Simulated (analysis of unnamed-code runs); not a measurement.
# Polaron hop: hole on Br in CsBr

In CsBr (Pm3̄m) one electron was removed, and the hole traps itself on a Br atom with the lattice distorted round it. The picture follows the energy (PBEsol+U, 64 atoms) while all atoms move in a straight line from the structure with the hole on one atom to that with it on another, 4.2 Å away, keeping the lowest state found at each point.

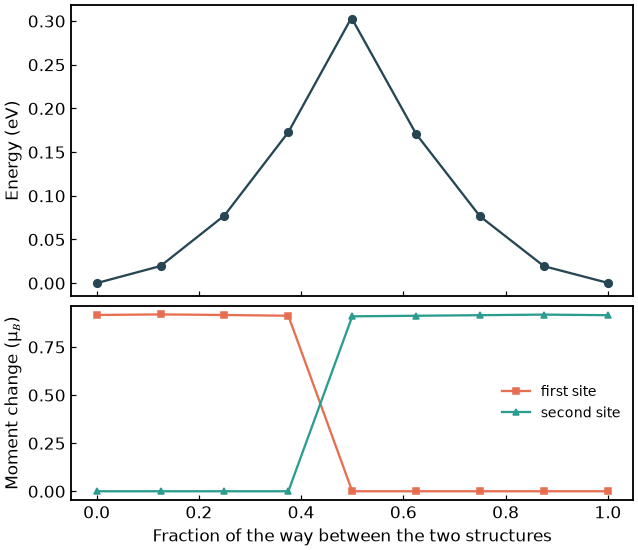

The energy rises to about 0.30 eV, where the state with the hole on the first atom crosses that with it on the second, 0.50 of the way along, and both ends are alike. At the start the hole sits on the first Br atom, whose moment differs from that in the host by 0.92 μB; at the end it sits on the second. The straight line between the structures isn't the lowest path, and only a few of its points were run, so this is a rough figure for the barrier. Both the trapping and the barrier depend on the U that was chosen. A hole shared by two neighbouring anions wasn't compared.

Unless a measurement is named, the values are calculated.

Measured cost of this study's runs, whether or not they are used above (CsBr, 64 atoms, k-mesh 1×1×1, cutoff 420 eV), all on 8 threads of Arm Neoverse V2, shared host:

| run | level | charge | runs | wall time |
| --- | --- | --- | --- | --- |
| relaxation of atoms | PBEsol+U | 0 | 1 | 33 s |
| relaxation of atoms | PBEsol+U, spin-polarised | +1 | 2 | 5.1 to 7.8 min each |
| SCF, from a saved state | PBEsol+U, spin-polarised | +1 | 10 | 26 to 30 s each |
| SCF | PBEsol+U, spin-polarised | +1 | 1 | 45 s |

Each time is that of one step. Some steps read the files of earlier runs, which need not all be listed here.
